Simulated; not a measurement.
Run report: Al2Cu, single-point calculation

Al2Cu (Fm-3m, 6 atoms in the cell), computed with DFT, PBEsol, plane waves, PAW, no spin polarisation.

The structure derives from a Materials Project entry. Figures and captions count atoms from 1; the log counts them from 0 in places.

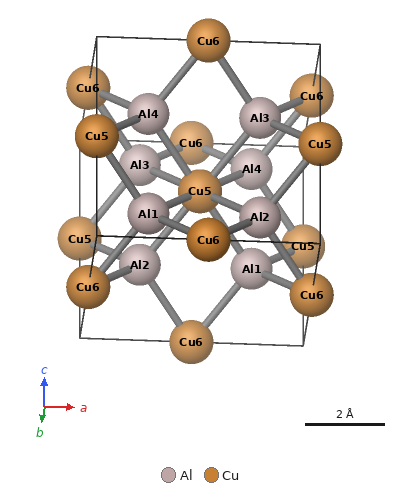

Figure 1. The input geometry (ball-and-stick view of the cell 2 times as large as that of the calculation, set on its symmetry axes, seen at an oblique angle; atoms are numbered from 1 in the order of the input).

**Key numbers**

- outcome: converged
- space group (tolerance 0.01 Å): Fm-3m (225)
- electrons treated: 50
- free energy: −15276.4288 eV
- Fermi energy: 9.575 eV
- gap on the k-point mesh: none (metallic)
- pressure: −0.60 GPa
- largest force (length of the vector): under 0.001 eV/Å
- hardware: 1 thread of Intel Xeon @ 2.50GHz (Skylake/Cascade Lake), 32 GiB of memory available, shared host
- wall time: 1.6 s
- peak memory: 0.37 GiB

Settings chosen away from the usual ones: kpoints.mp_grid.grid set to [3, 3, 2] (from [10, 10, 6]). These settings are looser than, or depart from, a standard set-up, so the numbers are not reference values for this system.

**The input**
```yaml
crystal:
  lattice:
    - [2.8631788176, 2.8631788176, 0.0]
    - [-2.8631788176, 2.8631788176, 0.0]
    - [0.0, 0.0, 5.7263576353]
  atoms:
    - { symbol: Al, position: [0.5, 0.0, 0.25] }
    - { symbol: Al, position: [0.0, 0.5, 0.25] }
    - { symbol: Al, position: [0.0, 0.5, 0.75] }
    - { symbol: Al, position: [0.5, 0.0, 0.75] }
    - { symbol: Cu, position: [0.0, 0.0, 0.5] }
    - { symbol: Cu, position: [0.5, 0.5, 0.0] }
basis:
  ecutwfc: 420
kpoints:
  mp_grid: { grid: [3, 3, 2] }
hamiltonian:
  xc: pbesol
scf:
  occupations: { method: gaussian, width: 0.1 }
output:
  forces: true
  eigenvalues: true
  stress: true
```

Command:
```bash
dft run input.yaml --threads 1 --pin off --max-ram 2560MiB --backend cpu --events-out ev --progress --plain --runs-dir out
```

**Output**
```
Engine: dft, x86_64-unknown-linux-gnu
Pseudopotentials: kind: paw
Pseudopotential: Al, paw, valence charge 3, recommended cutoff 420 eV (normal), Al.paw
Pseudopotential: Cu, paw, valence charge 19, recommended cutoff 420 eV (normal), Cu.paw
Functional definition: PBEsol
  exchange = pbesol_x
  correlation = pbesol_c
Crystal: 6 atoms, lattice volume = 93.887 Å³
Basis set: ecut = 420 eV, 1875 PW (Γ), exchange–correlation on 60×60×80 points (8 copies of the dense FFT grid, shifted against one another)
Bands: 31, of which v1, the nominal top of the filled ones, is band 25 counted from 1 (24 counted from 0)
Symmetry: 32 space group operations
Space group: Fm-3m (ITA 225), of the structure as read, at distance tolerance 4.5e-5 Å
k-points: 6 of 18
Non-local potential: Al, projectors of the file, l = 0: 2, l = 1: 2, l = 2: 1
Non-local potential: Cu, projectors of the file, l = 0: 3, l = 1: 2, l = 2: 3, l = 3: 1
PAW form: soft (Blöchl's): semilocal exchange-correlation on the pseudo side does not see the compensation charge
PAW frozen core: Al, regenerated for the run's functional, and the local potential with it (the file was generated under x = pbe(κ = 0.804, μ = 0.2195149727645171), c = pbe(β = 0.06672455060314922))
PAW frozen core: Cu, regenerated for the run's functional, and the local potential with it (the file was generated under x = pbe(κ = 0.804, μ = 0.2195149727645171), c = pbe(β = 0.06672455060314922))
PAW one-centre angular grid: Al, 110 points (default); XC on 64 Gauss nodes
PAW one-centre angular grid: Cu, 590 points (default); XC on 64 Gauss nodes
Initial density: superposition of atomic densities (neutral atoms: chi_scale 0, normalization atom), corrected by the library's trained network
Initial wavefunctions: pseudopotential atomic-orbital guess
Functional: x = pbesol(κ = 0.804, μ = 0.12345679012345678), c = pbesol(β = 0.046)
SCF iter   1: F=—  HF=-15276.445918 eV  |F-HF|=—  |Δ(HF+E_count)|=         —  Δρ=1.29e-2  dr2=9.05e-2  ethr=1.77e-3  ⟨swp⟩=6.7  Hψ=827  notcnv=0  defer=1
preconditioner: auto → Resta (q_TF=auto, 2.456 Å⁻¹)  ε∞=10.5  [insulator: Δε(μ)=0.142 eV  Ē_g=7.235 eV  σ=0.100 eV  W_gap=0.55  n_scr=28 (ndim 8)  ℏωp=22.3 eV  f_vac=0.001  D(μ)=5.91/eV (n_scr^D=58)  ε∞_Penn≈10.5]
SCF iter   2: F=—  HF=-15276.430493 eV  |F-HF|=—  |Δ(HF+E_count)|=   1.54e-2  Δρ=2.02e-3  dr2=3.79e-3  ethr=1.81e-4  ⟨swp⟩=2.0  Hψ=339  notcnv=0  defer=9
SCF iter   3: F=—  HF=-15276.429176 eV  |F-HF|=—  |Δ(HF+E_count)|=   1.32e-3  Δρ=1.67e-3  dr2=2.33e-3  ethr=7.58e-6  ⟨swp⟩=2.0  Hψ=242  notcnv=0  defer=3
automatic band count: iteration 3 solves 30 bands in place of 31: the levels show a gap, and the empty bands left out lie too high to hold charge; the band table lists the bands solved (type scf.n_extra_bands for more)
SCF iter   4: F=—  HF=-15276.428765 eV  |F-HF|=—  |Δ(HF+E_count)|=   4.11e-4  Δρ=6.37e-4  dr2=3.81e-4  ethr=4.66e-6  ⟨swp⟩=1.0  Hψ=177  notcnv=0  defer=3
SCF iter   5: F=—  HF=-15276.428713 eV  |F-HF|=—  |Δ(HF+E_count)|=   5.19e-5  Δρ=1.37e-4  dr2=2.04e-5  ethr=7.63e-7  ⟨swp⟩=1.8  Hψ=232  notcnv=0  defer=3
SCF iter   6: F=—  HF=-15276.428761 eV  |F-HF|=—  |Δ(HF+E_count)|=   4.79e-5  Δρ=2.95e-5  dr2=1.22e-6  ethr=4.07e-8  ⟨swp⟩=2.3  Hψ=275  notcnv=0  defer=3
SCF iter   7: F=-15276.428761 eV  HF=-15276.428761 eV  |F-HF|=2.46e-8  |Δ(HF+E_count)|=   5.25e-8  Δρ=3.82e-6  dr2=2.12e-8  ethr=2.00e-10  ⟨swp⟩=4.0  Hψ=690  notcnv=0
SCF 1 converged in 7 iterations: F = -15276.428761 eV  dr2 = 2.12e-8
  greatest PAW one-centre occupation: 1.000 electrons in one spin orbital (limit 2), on the Cu atom at site 5 (counted from 0), in its partial waves of l = 0
```

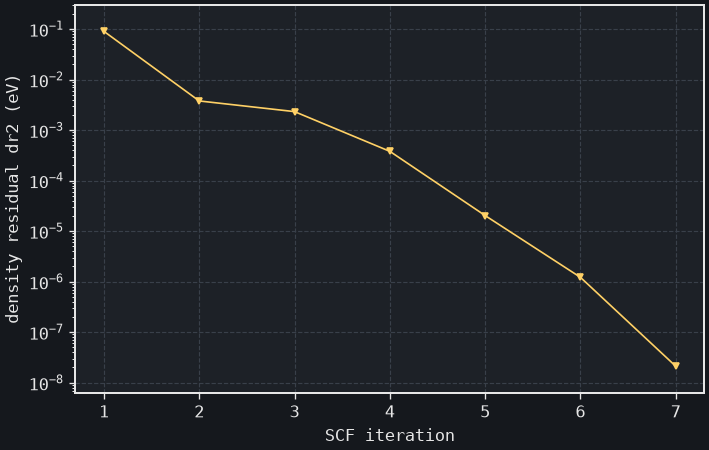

Figure 2. Convergence of the self-consistent field: density residual dr2 against the SCF iteration. The residual falls at every step.

```
SCF converged after 7 iterations
Free energy (F): -15276.428761 eV
Harris-Foulkes:  -15276.428761 eV  (|F-HF|=2.46e-8)
Internal energy: -15276.398120 eV  (E = F + TS)
E sigma→0 (E₀):  -15276.413440 eV
Entropy (-TS):   -0.030641 eV (-5.107 meV/atom)
Fermi energy:    9.574833 eV
--- Per-component energies (eV) ---
  E_band       = -983.714355
  E_kinetic    = 694.184784
  E_local      = -11759.211473  (includes V_loc(G=0)·N_el)
  E_nonlocal   = 805.344588
  E_hartree    = 5256.762562
  E_xc         = -338.745697
  E_vxc        = -351.640505  (∫ρ·V_xc dr)
  E_paw        = -5056.548601  (= ΣΔE_a)
  E_vpaw       = -885.929629  (= ΣTr[D̂ρ^β])
  E_aug_tail   = 0.000455  (compensation charges beyond the density's cutoff)
  E_ewald      = -4878.673698
  E_core_change = 0.488960  (= ΣΔE_core)
  E_smearing   = -0.030641  (= −TS)
  E_closure    = -0.000000  (closes the sum)
  Σ components = -15276.428761   (vs F -15276.428761, Δ=0.00e0)
--- Forces (eV/Å), atoms counted from 1 ---
  atom   1  Al    -0.00000000     0.00000000    -0.00000000
  atom   2  Al    -0.00000000     0.00000000    -0.00000000
  atom   3  Al    -0.00000000     0.00000000     0.00000000
  atom   4  Al    -0.00000000     0.00000000    -0.00000000
  atom   5  Cu    -0.00000000    -0.00000000    -0.00000000
  atom   6  Cu     0.00000000    -0.00000000     0.00000000
  max |Σ_I F_I| component: 3.82e-17 eV/Å
--- Stress (GPa, compression-positive) ---
        1.040719       0.000000       0.000000
        0.000000       1.040719       0.000000
        0.000000       0.000000      -3.866957
  P = ⅓ Tr σ = -0.5952 GPa (-5.952 kbar)
--- Band table (eV; the first three rows and the last of 6) ---
  k-point 0: bands = ["-104.2759", "-104.2759", "-61.7721", "-61.7719", "-61.7706", "-61.7706", "-61.7706", "-61.7706", "-0.9447", "3.1993", "3.4330", "4.1472", "4.7195", "4.7327", "4.7327", "5.2390", "5.2390", "5.2970", "5.3069", "5.4701", "5.5744", "7.3664", "7.3664", "9.7629", "10.8701", "12.2384", "12.2384", "12.2579", "12.3240", "12.3591"]
  k-point 1: bands = ["-104.2759", "-104.2759", "-61.7720", "-61.7720", "-61.7706", "-61.7706", "-61.7706", "-61.7706", "0.1752", "0.1752", "4.4348", "4.4348", "4.9113", "4.9113", "4.9113", "4.9113", "5.0939", "5.0939", "5.3883", "5.3883", "8.8261", "8.8261", "8.8261", "8.8261", "8.8606", "8.8606", "10.4417", "10.4417", "11.9023", "11.9023"]
  k-point 2: bands = ["-104.2759", "-104.2759", "-61.7720", "-61.7720", "-61.7707", "-61.7707", "-61.7706", "-61.7706", "0.0467", "2.7296", "3.7047", "4.3279", "4.4386", "4.7939", "4.8792", "5.0480", "5.1329", "5.2316", "5.2723", "5.3387", "5.7936", "6.0440", "7.9708", "8.1415", "8.5086", "10.9093", "11.1561", "13.0011", "13.0816", "14.2715"]
  k-point 5: bands = ["-104.2759", "-104.2759", "-61.7720", "-61.7720", "-61.7707", "-61.7707", "-61.7707", "-61.7707", "2.0280", "2.0280", "3.9167", "3.9167", "4.6187", "4.6187", "5.0837", "5.0837", "5.1623", "5.1623", "5.2566", "5.2566", "6.0732", "6.0732", "6.1867", "6.1867", "8.5591", "8.5591", "11.9699", "11.9699", "13.8506", "13.8506"]
```
